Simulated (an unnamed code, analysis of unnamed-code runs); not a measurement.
# Na2WO4 (Fd-3m): Na_W, q = −2, part 2 of 2

One charge state (−2) of a antisite in Na2WO4 (Fd-3m), run in a cell of 56 host atoms with 1 W taken out and 1 Na put in.

unnamed code; plane-wave PAW DFT, PBEsol; relaxation and single points of a defect supercell at fixed charge in a uniform background.

So far: Starting point; Relaxing the atoms, PBEsol.

In doubt: warnings of the run leave room for a lower electronic state (step 2), so energies may not be the lowest and differences between runs may mislead.

### 2. Relaxing the atoms, PBEsol (continued)

Level of this step: plane-wave PAW DFT, PBEsol; relaxation of all atoms of a defect supercell at fixed charge in a uniform background; PAW set soft_1 (unnamed code).

Relaxation path:

| step | energy less that of the first step (eV) | largest force component (eV/Å) |
| --- | --- | --- |
| 1 | 0.0000 | 4.0284 |
| 2 | -3.3031 | 2.3398 |
| 3 | -4.7833 | 0.8423 |
| 4 | -5.0559 | 0.3226 |
| 5 | -5.1268 | 0.0818 |
| 6 | -5.1269 | 0.0732 |
| 7 | -5.1252 | 0.0840 |
| 8 | -5.1340 | 0.0236 |
| 9 | -5.1352 | 0.0098 |

Relaxation step 7 was tried and not accepted.

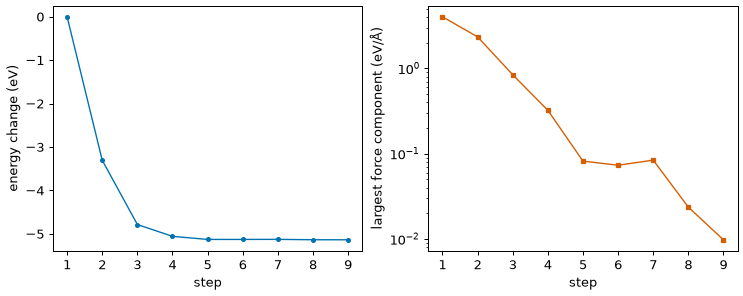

Energy and largest force along the relaxation.

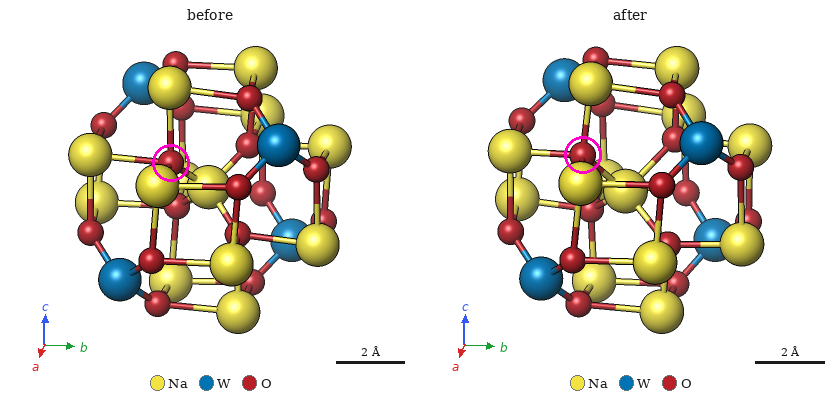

Before and after: the atoms that start within 5 Å of the centre. O47, which moves most, is ringed if it is among them.

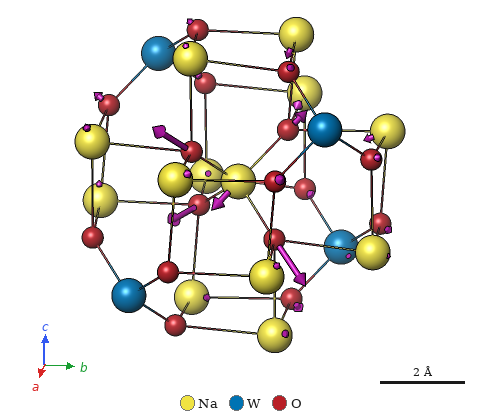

Displacements in the relaxation from the typed sites near the centre, exaggerated, the mean shift taken out; the longest in the cell stands for 0.45 Å.

The atoms that moved most (Å, from the sites as typed, ahead of the random displacement, the mean shift of all atoms taken out):

| atom | dx | dy | dz | length |
| --- | --- | --- | --- | --- |
| O47 | 0.263 | -0.263 | 0.259 | 0.453 |
| O52 | 0.252 | 0.267 | -0.250 | 0.444 |
| O53 | -0.267 | -0.250 | -0.249 | 0.443 |
| Na24 | 0.129 | -0.128 | -0.134 | 0.226 |
| O42 | -0.099 | 0.100 | 0.097 | 0.171 |
| O26 | -0.049 | 0.050 | -0.083 | 0.109 |
| O28 | 0.081 | 0.043 | 0.045 | 0.102 |
| O25 | -0.043 | -0.081 | 0.046 | 0.102 |

The largest force component ends at 0.0098 eV/Å, within the tolerance of 0.01 eV/Å. The energy fell by 5.14 eV, counted from the randomly displaced start.

Neighbours of Na24 at the end:

| atom | distance (Å) |
| --- | --- |
| O52 | 2.165 |
| O53 | 2.165 |
| O47 | 2.179 |
| O42 | 2.184 |
| O31 | 3.559 |
| O39 | 3.560 |
| O35 | 3.561 |
| Na16 | 3.666 |
| Na9 | 3.667 |
| Na8 | 3.672 |
| Na5 | 3.673 |
| Na11 | 3.693 |
| Na15 | 3.693 |
| W19 | 3.696 |

### 3. Levels and charges at this geometry

This run also reports how far each state near the gap is spread, and the spin density at the nuclei.

qm2_M1.point/input.yaml reads:

```yaml
crystal:
  checkpoint: "../qm2_M1.relax_smeared.run"
  host: checkpoint
total_charge: -2
basis:
  ecutwfc: 420
  xc_grid: 2
hamiltonian:
  xc: pbesol
  pseudopotentials: { kind: paw, paw: { folder: soft_1 }, xc_functional: pbe }
kpoints:
  mp_grid: { grid: [1, 1, 1] }
magnetization:
  spin_polarized: true
  initial_magnetization: 1
  spin_locking: { lock_magnetization: hard }
scf:
  occupations: { method: fermi_dirac, width: 0.01 }
  max_iter: 80
output:
  forces: true
  eigenvalues: true
  charged_corrections:
    epsilon: 2.86
    static_epsilon: 6.1
    defect_position: [0.5, 0.5, 0.5]
  eigenstates: { localisation: true }
  populations: true
  efg: {}
  band_densities: [{ bands: [v1, v1] }, { bands: [c1, c1] }]
  write_density: true
  write_potential: true
  volumetric_format: npy
checkpoint:
  read: "../qm2_M1.relax_smeared.run"
  write: "../qm2_M1.point.run"
  compress: false
  write_wavefunctions: false
  write_every: 100000
```

Command:

```console
$ dft run input.yaml --threads 4 --pin off --max-ram 11304MiB --backend cpu --events-out ev --progress --plain --runs-dir out
```

Numbers of over 12 decimals in the logs are rounded to 6 here.

Output:

```text
[...]
crystal.checkpoint: the structure is that of <dir>, a `relax` run, at its step 9: its result, under pbesol at a charge of -2 e; 56 atoms read, 0 with a starting moment; crystal.structure_sha256 for this input is
W: output.efg is read without spin–orbit coupling, which moves field gradients at and beside such atoms by some per cent and up to a factor of two; PAW files take it under magnetization.noncollinear and magnetization.spin_orbit
[...]
Crystal: 56 atoms, lattice volume = 755.765 Å³
Basis set: ecut = 420 eV, 14771 PW (Γ), exchange–correlation on 128×128×128 points (8 copies of the dense FFT grid, shifted against one another)
Bands: 279, of which v1, the nominal top of the filled ones, is band 223 counted from 1 (222 counted from 0)
Symmetry: 1 space group operations
[...]
k-points: 1
[...]
Stability of the state it starts from, as read at its close in the collinear treatment: not read negative (Ritz values of 1 − χ₀K, real part plus size of imaginary part, from 0.31 to 0.38, by its mixing steps under no symmetry); [...]
Starting moments: Σ|m| = 1 μB on 56 of 56 sites; this step starts from the density that it was given
[...]
SCF iter   1: F=—  HF=-114853.260275 eV  |F-HF|=—  |Δ(HF+E_count)|=         —  Δρ=2.02e-6 (↑3.79e-7 ↓2.02e-6)  dr2=6.41e-8  dr2_m=6.48e-9  M=1.000 μB ∫|m|=2.977 μB  β_m=0.30  ethr=4.56e-11  ⟨swp⟩=3.0  Hψ=854  notcnv=0
[...]
SCF iter   3: F=-114853.260275 eV  HF=-114853.260275 eV  |F-HF|=1.40e-9  |Δ(HF+E_count)|=   2.53e-8  Δρ=4.54e-7 (↑1.77e-7 ↓4.54e-7)  dr2=2.00e-9  dr2_m=5.25e-10  M=1.000 μB ∫|m|=2.977 μB  ethr=1.44e-11  ⟨swp⟩=5.0  Hψ=2597  notcnv=0
SCF 1 converged in 3 iterations: F = -114853.260275 eV  dr2 = 2.00e-9
[...]
SCF converged after 3 iterations
[...]
Magnetization: 1.0000 μB (223.0000 up, 222.0000 down)
Absolute magnetization: 2.9902 μB (∫|ρ↑−ρ↓|, with the PAW one-centre terms)
[...]
Per-site moments (μB) at R_I (Å): [(0.00109874, 0.890668), (1.721340110393821e-7, 0.973441), (-0.00160534, 0.896778), [... 53 left out ...]
Free energy (F): -114853.260275 eV
[...]
Internal energy: -114853.260275 eV  (E = F + TS)
E sigma→0 (E₀):  -114853.260275 eV
Entropy (-TS):   -0.000000 eV (-0.000 meV/atom)
Fermi energy:    5.938155 (↑ 5.789451, ↓ 6.022405) eV
[...]
--- Forces (eV/Å), atoms counted from 1 ---
  atom   1  Na    -0.00013355     0.00079768    -0.00054072
  atom   2  Na    -0.00186243     0.00126623    -0.00021508
  [... 3 atoms left out ...]
  atom   6  Na     0.00001997     0.00087443     0.00040465
  [... 3 atoms left out ...]
  atom  10  Na     0.00224825     0.00048782    -0.00222355
  [... 3 atoms left out ...]
  atom  14  Na     0.00015495    -0.00003048    -0.00019184
  [... 9 atoms left out ...]
  atom  24  Na    -0.00028449    -0.00095759    -0.00505145
  [... 6 atoms left out ...]
  atom  31  O      0.00154854     0.00020294     0.00065400
  [... 7 atoms left out ...]
  atom  39  O      0.00069575     0.00363737     0.00426163
  [... 2 atoms left out ...]
  atom  42  O     -0.00226818     0.00140748     0.00502885
  [... 4 atoms left out ...]
  atom  47  O     -0.00379960     0.00368941    -0.00004497
  [... 4 atoms left out ...]
  atom  52  O     -0.00028543     0.00056695     0.00115215
  atom  53  O      0.00046083    -0.00214517    -0.00015971
  [... 3 atoms left out ...]
  max |Σ_I F_I| component: 1.53e-5 eV/Å
--- PAW observables at the nuclei: V_zz in 10²¹ V/m², potentials from the cell's mean, atoms counted from 1 ---
  [... 10 lines on atoms farther from the defect left out ...]
  atom   6  Na V_zz =    -1.409141   η = 0.6752   by run symmetry: allowed
            electrostatic potential = -979.460437 V   contact ρ = 5895.401772 e/Å³   contact ρ_s (e/Å³): all electrons +0.082475, valence +0.082467
  [... 6 lines on atoms farther from the defect left out ...]
  atom  10  Na V_zz =    -1.424116   η = 0.6888   by run symmetry: allowed
[...]
atom  14  Na V_zz =    -1.417396   η = 0.6910   by run symmetry: allowed
[...]
atom  24  Na V_zz =    +0.450295   η = 0.5447   by run symmetry: allowed
[...]
atom  31  O  V_zz =    +1.887166   η = 0.0385   by run symmetry: allowed
[...]
atom  39  O  V_zz =    +1.877709   η = 0.0630   by run symmetry: allowed
[...]
atom  42  O  V_zz =    -2.502885   η = 0.5414   by run symmetry: allowed
[...]
atom  47  O  V_zz =   +23.772008   η = 0.0153   by run symmetry: allowed
[...]
atom  52  O  V_zz =   +21.222739   η = 0.0132   by run symmetry: allowed
[...]
atom  53  O  V_zz =   +21.232524   η = 0.0133   by run symmetry: allowed
[...]
--- Charged-cell corrections in eV (Makov–Payne, q = -2.000 e, ε = 2.860 of the electrons, 6.100 with the ions) ---
[...]
E_corr1          = +3.136594  (monopole, q²α_M/2εL)
  F Makov-Payne    = n/a  (the rows are of the electrons' constant alone; dft place-levels tells what screens the charge)
[...]
--- Band table (eV) ---
[...]
--- Löwdin populations: 56 sites ---
  site symbol       q [e]    m [muB]
     0     Na      8.2829    -0.0041
     1     Na      8.2768    -0.0000
  [... 3 atoms left out ...]
     5     Na      8.2805     0.0042
  [... 3 atoms left out ...]
     9     Na      8.2812    -0.0030
  [... 3 atoms left out ...]
    13     Na      8.2812    -0.0030
  [... 9 atoms left out ...]
    23     Na      8.2927    -0.0069
  [... 6 atoms left out ...]
    30      O      6.7256     0.0035
  [... 7 atoms left out ...]
    38      O      6.7259    -0.0003
  [... 2 atoms left out ...]
    41      O      6.9364     0.3500
  [... 4 atoms left out ...]
    46      O      6.8361    -0.8353
  [... 4 atoms left out ...]
    51      O      6.8899     0.7531
    52      O      6.8896     0.7534
  [... 3 atoms left out ...]
  spilling = 0.004773 (of n_electrons = 445.000000)
--- Band densities, each state counted as filled ---
  window                                       electrons  max residual (eV)  cut levels
  bands: [v1, v1]                    1.000000 + 1.000000             1.5e-6           0
  bands: [c1, c1]                    1.000000 + 1.000000             1.3e-6           0
```

Wall time 17 s (4 threads of Arm Neoverse V1, shared host); peak memory 1.4 GiB; 61 s of CPU time.

From eigenstates.tsv, first k-point; energies on the run's zero. The participation number counts the atoms that a state is spread over, of 56; bands count from 0.

| spin | band | energy (eV) | occupation | participation | largest share on | share |
| --- | --- | --- | --- | --- | --- | --- |
| down | 216 | 5.577 | 1.00 | 3.1 | O42 | 0.51 |
| down | 217 | 5.713 | 1.00 | 4.1 | O52 | 0.31 |
| down | 218 | 5.748 | 1.00 | 3.6 | O52 | 0.36 |
| down | 219 | 5.764 | 1.00 | 4.2 | O52 | 0.28 |
| down | 220 | 5.800 | 1.00 | 3.3 | O42 | 0.49 |
| down | 221 | 5.861 | 1.00 | 2.6 | O53 | 0.44 |
| down | 222 | 6.184 | 0.00 | 3.8 | O52 | 0.34 |
| down | 223 | 6.224 | 0.00 | 3.7 | O53 | 0.32 |
| down | 224 | 8.782 | 0.00 | 38.3 | W22 | 0.06 |
| down | 225 | 8.877 | 0.00 | 10.6 | W19 | 0.25 |
| down | 226 | 8.879 | 0.00 | 11.3 | W19 | 0.23 |
| up | 217 | 5.230 | 1.00 | 4.9 | O42 | 0.28 |
| up | 218 | 5.242 | 1.00 | 4.3 | O53 | 0.31 |
| up | 219 | 5.363 | 1.00 | 2.6 | O52 | 0.44 |
| up | 220 | 5.469 | 1.00 | 3.8 | O47 | 0.41 |
| up | 221 | 5.554 | 1.00 | 1.7 | O47 | 0.77 |
| up | 222 | 5.558 | 1.00 | 2.9 | O42 | 0.42 |
| up | 223 | 6.016 | 0.00 | 1.8 | O47 | 0.73 |
| up | 224 | 8.781 | 0.00 | 38.6 | W22 | 0.06 |
| up | 225 | 8.877 | 0.00 | 10.1 | W19 | 0.26 |
| up | 226 | 8.879 | 0.00 | 11.3 | W19 | 0.23 |
| up | 227 | 8.898 | 0.00 | 11.4 | W17 | 0.19 |

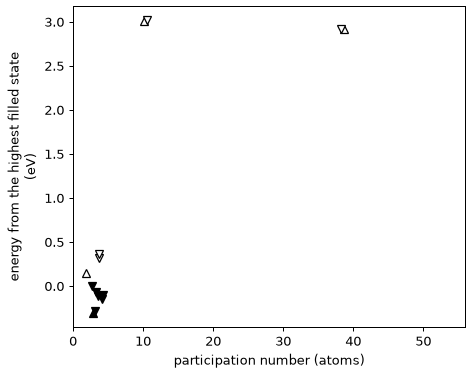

States next to the filling edge at the first k-point: energy against spread. Filled marks are occupied, open marks empty; triangles up and down are the spins.

Under PBEsol at the zone centre alone, the highest filled state is spin down, spread over 3 of 56 atoms, and the lowest empty one, 0.16 eV above it, is spin up, spread over 2 of 56 atoms.

Löwdin populations of the atoms near the centre, and their excess over far atoms of the same element, which can also hold differences between inequivalent host sites (the log counts sites from 0):

| atom | distance from the centre (Å) | electrons | excess |
| --- | --- | --- | --- |
| Na24 | 0.22 | 8.293 | 0.017 |
| O42 | 1.96 | 6.936 | 0.202 |
| O52 | 2.22 | 6.890 | 0.156 |
| O53 | 2.23 | 6.890 | 0.155 |
| O47 | 2.24 | 6.836 | 0.102 |
| Na10 | 3.68 | 8.281 | 0.006 |
| Na14 | 3.68 | 8.281 | 0.006 |
| Na6 | 3.68 | 8.280 | 0.005 |

The largest moments in the atoms' spheres: O47 -0.70, O53 0.63, O52 0.63, O42 0.30, O43 -0.01, O44 0.00 μB.

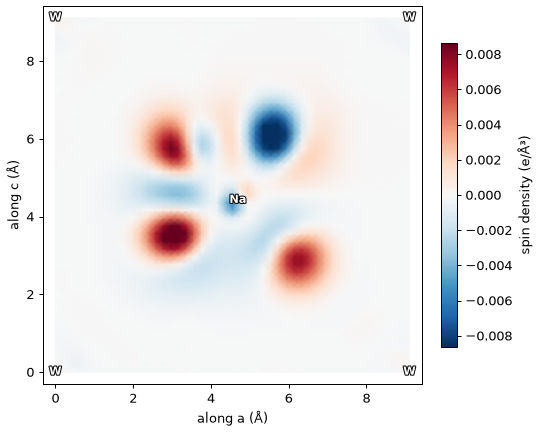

Spin density in the ac plane at fractional y = 0.500, through the centre, with atoms of W and Na within 0.45 Å of it.

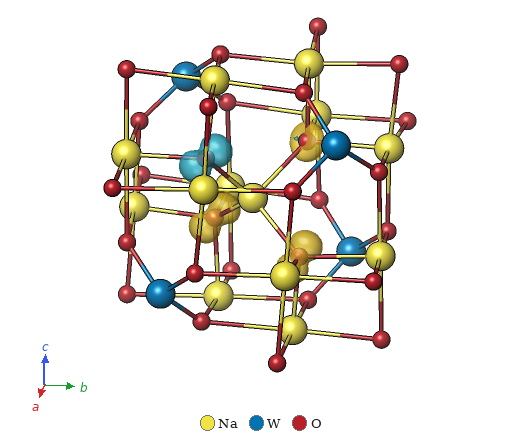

Surfaces of spin density = ±0.27 e/Å³, which hold about 50 % of the integral of its size. The two colours are the two signs. Atoms within 5.5 Å of the centre are drawn.

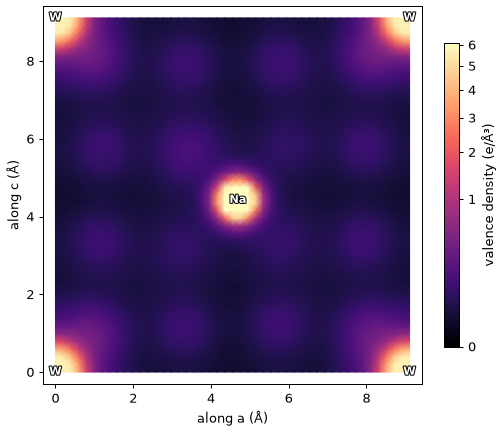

Valence density in the ac plane at fractional y = 0.500, through the centre, with atoms of W and Na within 0.45 Å of it. It is the smooth field of the valence electrons, not physical close to the nuclei. The colour scale is stretched toward low values.

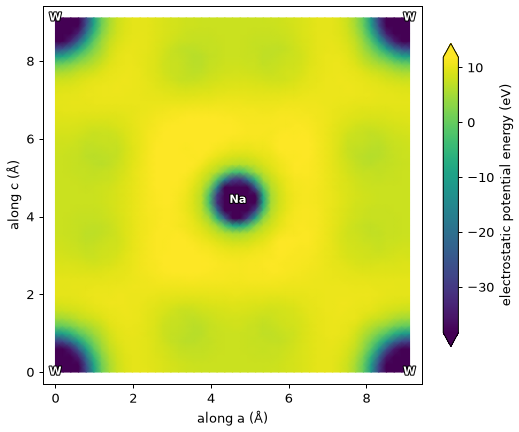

Electrostatic potential energy in the ac plane at fractional y = 0.500, through the centre, with atoms of W and Na within 0.45 Å of it. With pseudopotentials it is smooth inside the atoms' cores, unlike the true potential.

From the caveats of place-levels on the PBEsol run of this state at the zone centre alone, each cut to its opening words:

- charge −2 (1 μB): it parts from the run at its places by a charge that spreads by about 1.7 Å along one vector (1.6 Å or more is wide), by its potential at epsilon 2.86, taken [...]
- charge −2 (1 μB): its only k-point is the zone centre, where a defect's energies can be off by tenths of an eV or more
- charge −2 (1 μB): flagged: stability check not made

### 4. Results

```json
{
  "charge": "−2",
  "total moment": "1.00 μB, locked in the input",
  "energy gained in the first finished relaxation of this state as set up": "5.14 eV, from the randomly displaced start",
  "largest displacement from the ideal sites": "0.45 Å",
  "neighbours of Na24": "O 2.16, O 2.17, O 2.18, O 2.18, O 3.56, O 3.56, O 3.56 Å",
  "move of Na24 off its site": "0.23 Å",
  "highest filled state at the first k-point": "spin down, spread over 3 of 56 atoms",
  "lowest empty state at the first k-point": "0.16 eV above it, spin up, spread over 2 of 56 atoms",
  "largest moment in an atom's sphere": "-0.70 μB on O47; 2 others come within a tenth of that"
}
```

**Reading.** At charge −2 the cell relaxes by 5.14 eV from its start (a figure that depends in part on that start) in its first finished relaxation; after the last one (PBEsol) atoms stand up to 0.45 Å from the ideal sites; at the first k-point the highest filled state is spread over 3 of 56 atoms and the lowest empty one lies 0.16 eV above it. place-levels (PBEsol) holds charge −2 at 1 μB. The energy fell by 5.135 eV from the randomly displaced start; against the sites as typed, O47 ends farthest off, by 0.45 Å, once the mean shift is taken out. Against a neutral run at the same places, place-levels reads the difference in charge as wide (1.68 Å where it is widest against the cell, wide from 1.58 Å); the carrier so read can be that of either run. What this leaves open: sampling at the zone centre alone can move energies of charged and open-shell states by tenths of an eV or more in cells of this size; PBEsol makes the gap too small and tends to spread out bound carriers; spin–orbit coupling, which can matter with heavy atoms, is left out.

[Logs are printed without paths, hosts, clocks, repeated set-up lines and the standing remarks that a program may print on its own settings, such as how far it seeks lower states.]

[Hosts, paths, dates, database ids (printed as entryN), source tags and the programs' standing remarks are cut or masked in the printed files.]

[A defect's name tells the site on which it was built; relaxed atoms can leave that site.]

[For some hosts the program warned that the k-mesh of the response run may be too coarse for force constants and the static dielectric constant; such warnings are not shown here.]
